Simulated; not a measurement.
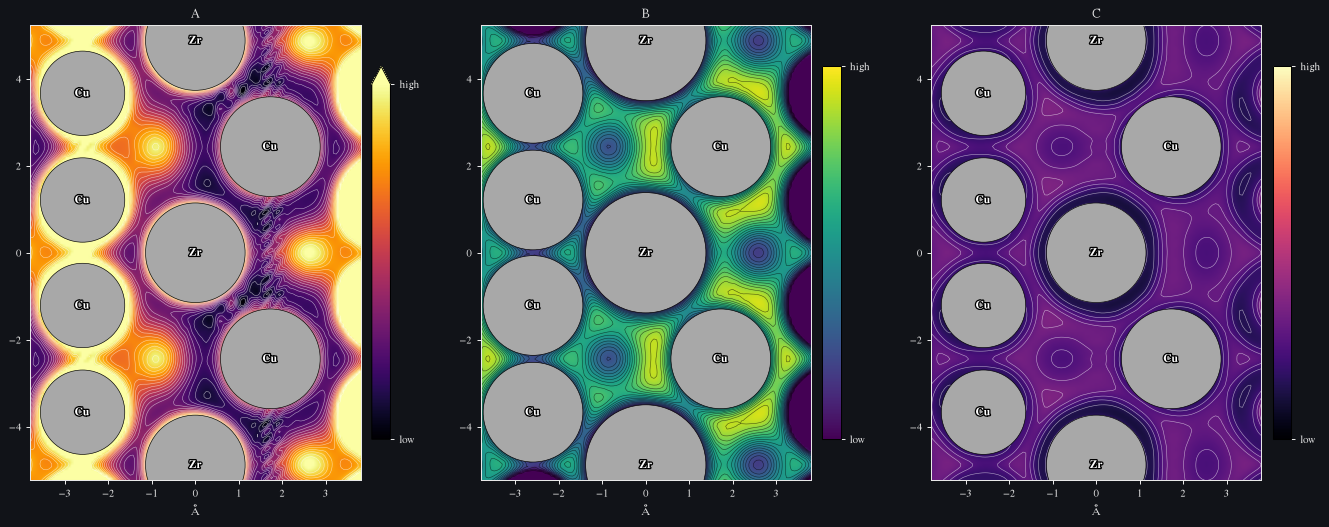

ZrCu5: 3 fields on the (110) plane of the conventional cell, with unlabelled colour scales. Grey discs cover the atomic cores.

Space group F-43m; computed without spin polarisation.

Method: DFT PBE, scalar-relativistic, plane waves, PAW.

Which field does each panel show? The fields are: electron localisation function, electrostatic potential energy of an electron and valence pseudo-density.

Panel A: valence pseudo-density. Panel B: electrostatic potential energy of an electron (low next to the atoms, rising into the space between them). Panel C: electron localisation function. From the grid: Cu–Cu (2.45 Å): the density is about 0.35 e/Å³ at the midpoint; the ELF is about 0.25 at the midpoint; no localised pair shows between them. Zr–Cu (2.86 Å): ρ is about 0.21 e/Å³ halfway; the ELF is about 0.20 at the midpoint: no localised pair shows between them.

The PBE single point behind this (6 atoms in its input) took 79 s of wall time on 2 threads (processor not recorded). The command was `dft run input.yaml --threads 2 --pin off --max-ram 5120MiB --backend cpu --events-out ev --progress --plain --runs-dir out`. The program was a development build.
